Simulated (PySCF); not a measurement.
ZrCl₄: single-point calculation

The run: single-point calculation of ZrCl₄, SMILES Cl[Zr](Cl)(Cl)Cl. Method and program: B3LYP/def2-SVP, RKS, core potentials def2-svp (PySCF 2.14.0).

The geometry comes from this level: PBE0-D4/def2-TZVP.

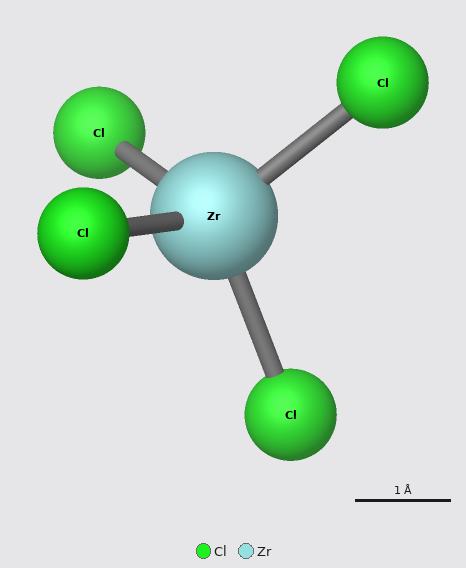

**Figure 1.** The structure as given in the input (ball-and-stick view, seen at a tilt). Sticks mark near contacts.

## Results in brief

| quantity | value |
| --- | --- |
| outcome | converged |
| total energy | −1887.672612 hartree |
| basis functions | 103 |
| HOMO | −9.33 eV |
| LUMO | −2.70 eV |
| dipole moment | 0.00 D |
| hardware | 1 thread of Intel Xeon @ 2.50GHz (Skylake/Cascade Lake), 189 GiB of memory available, shared host |
| wall time | 31 s |
| peak memory | 0.56 GiB |

## Input (job.py)
```python
from pyscf import gto, dft

mol = gto.M(
    atom='''
Cl      -0.109970      -0.230800       2.301810
Zr       0.000020       0.000000      -0.000020
Cl       1.545400      -1.499220      -0.853260
Cl      -2.081750      -0.430080      -0.919260
Cl       0.646280       2.160110      -0.529270
''',
    ecp={'Zr': 'def2-svp'},
    verbose=4,
    spin=0,
    basis='def2-svp',
    max_memory=1860,
)

myscf = dft.RKS(mol)
myscf.xc = 'b3lyp'
myscf.grids.level = 5
myscf.conv_tol = 1e-10
myscf.kernel()
if not myscf.converged:
    myscf = myscf.newton().run(myscf.mo_coeff, myscf.mo_occ)

e_tot = myscf.e_tot
print('E = %.10f Eh' % e_tot)
```

Command:
```bash
OMP_NUM_THREADS=1 python job.py
```

## The program's output
```
PySCF version 2.14.0

[INPUT] num. atoms = 5
[INPUT] num. electrons = 80
[INPUT] charge = 0
[INPUT] spin (= nelec alpha-beta = 2S) = 0
[INPUT] symmetry False subgroup None
[INPUT] Mole.unit = angstrom
[INPUT] Symbol           X                Y                Z      unit          X                Y                Z       unit  Magmom
[INPUT]  1 Cl    -0.109970000000  -0.230800000000   2.301810000000 AA   -0.207813181918  -0.436148789550   4.349790490785 Bohr   0.0
[INPUT]  2 Zr     0.000020000000   0.000000000000  -0.000020000000 AA    0.000037794522   0.000000000000  -0.000037794522 Bohr   0.0
[INPUT]  3 Cl     1.545400000000  -1.499220000000  -0.853260000000 AA    2.920382752903  -2.833115200470  -1.612427713046 Bohr   0.0
[INPUT]  4 Cl    -2.081750000000  -0.430080000000  -0.919260000000 AA   -3.933937359813  -0.812733411653  -1.737149637268 Bohr   0.0
[INPUT]  5 Cl     0.646280000000   2.160110000000  -0.529270000000 AA    1.221292199784   4.082016298934  -1.000175345949 Bohr   0.0

nuclear repulsion = 429.068128142603
number of shells = 43
number of NR pGTOs = 201
number of NR cGTOs = 103
basis = def2-svp
ecp = {'Zr': 'def2-svp'}

******** <class 'pyscf.dft.rks.RKS'> ********
method = RKS
initial guess = minao
damping factor = 0
level_shift factor = 0
DIIS = <class 'pyscf.scf.diis.CDIIS'>
diis_start_cycle = 1
diis_space = 8
diis_damp = 0
SCF conv_tol = 1e-10
SCF conv_tol_grad = None
SCF max_cycles = 50
direct_scf = True
direct_scf_tol = 1e-13
XC library pyscf.dft.libxc version 7.0.0
    S. Lehtola, C. Steigemann, M. J.T. Oliveira, and M. A.L. Marques.,  SoftwareX 7, 1–5 (2018)
XC functionals = b3lyp
    P. J. Stephens, F. J. Devlin, C. F. Chabalowski, and M. J. Frisch.,  J. Phys. Chem. 98, 11623 (1994)
radial grids:
    Treutler-Ahlrichs [JCP 102, 346 (1995); DOI:10.1063/1.469408] (M4) radial grids

becke partition: Becke, JCP 88, 2547 (1988); DOI:10.1063/1.454033
pruning grids: <function nwchem_prune>
grids dens level: 5
symmetrized grids: False
atomic radii adjust function: <function treutler_atomic_radii_adjust>
small_rho_cutoff = 0
Set gradient conv threshold to 1e-05
Initial guess from minao.
tot grids = 220600
init E= -1881.74387661835
  HOMO = -0.531084612571668  LUMO = -0.412990206681915  gap/eV = 3.21351
cycle= 1 E= -1887.02353041175  delta_E= -5.28  |g|= 1.56  |ddm|= 4.39
  HOMO = -0.277933486619728  LUMO = 0.031149881436272  gap/eV = 8.41059
cycle= 2 E= -1886.48840241553  delta_E= 0.535  |g|= 1.88  |ddm|= 3.85
  HOMO = -0.322460590473795  LUMO = -0.0776809483437123  gap/eV = 6.66079
cycle= 3 E= -1887.6641437703  delta_E= -1.18  |g|= 0.184  |ddm|= 2.52
  HOMO = -0.349278623196126  LUMO = -0.109164246139029  gap/eV = 6.53385
cycle= 4 E= -1887.67200275752  delta_E= -0.00786  |g|= 0.0509  |ddm|= 0.35
  HOMO = -0.342194214931809  LUMO = -0.0988680588412231  gap/eV = 6.62124
cycle= 5 E= -1887.67259741427  delta_E= -0.000595  |g|= 0.00743  |ddm|= 0.0812
  HOMO = -0.343005251616544  LUMO = -0.0989557613256077  gap/eV = 6.64092
cycle= 6 E= -1887.67261002909  delta_E= -1.26e-05  |g|= 0.00228  |ddm|= 0.00854
  HOMO = -0.342899537238348  LUMO = -0.0990444704436738  gap/eV = 6.63563
cycle= 7 E= -1887.67261150629  delta_E= -1.48e-06  |g|= 0.000203  |ddm|= 0.00256
  HOMO = -0.342905925272398  LUMO = -0.0990685328380334  gap/eV = 6.63515
cycle= 8 E= -1887.6726115198  delta_E= -1.35e-08  |g|= 3.19e-05  |ddm|= 0.000307
  HOMO = -0.342905303075532  LUMO = -0.0990646153947292  gap/eV = 6.63524
cycle= 9 E= -1887.6726115201  delta_E= -3e-10  |g|= 9.36e-06  |ddm|= 3.77e-05
  HOMO = -0.342905651467692  LUMO = -0.0990639738311652  gap/eV = 6.63527
cycle= 10 E= -1887.67261152012  delta_E= -2.09e-11  |g|= 1.33e-06  |ddm|= 1.34e-05
  HOMO = -0.342905709102082  LUMO = -0.0990642611848785  gap/eV = 6.63526
```

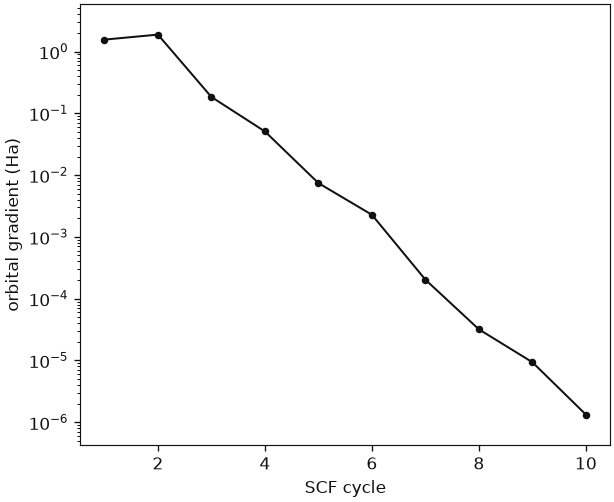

**Figure 2.** Convergence of the self-consistent field: orbital gradient against the SCF cycle. The residual falls almost steadily, with no more than small rises.

```
Extra cycle  E= -1887.67261152012  delta_E= 1.82e-12  |g|= 2.28e-06  |ddm|= 4.41e-06
converged SCF energy = -1887.67261152012
E = -1887.6726115201 Eh
```

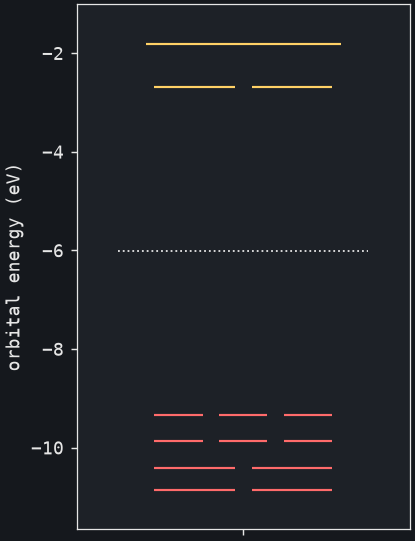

**Figure 3.** Orbital energies near the frontier; the dotted line parts filled from empty levels, and levels within 0.02 eV of each other stand side by side. Highest filled −9.33 eV, lowest empty −2.70 eV, 6.63 eV apart.
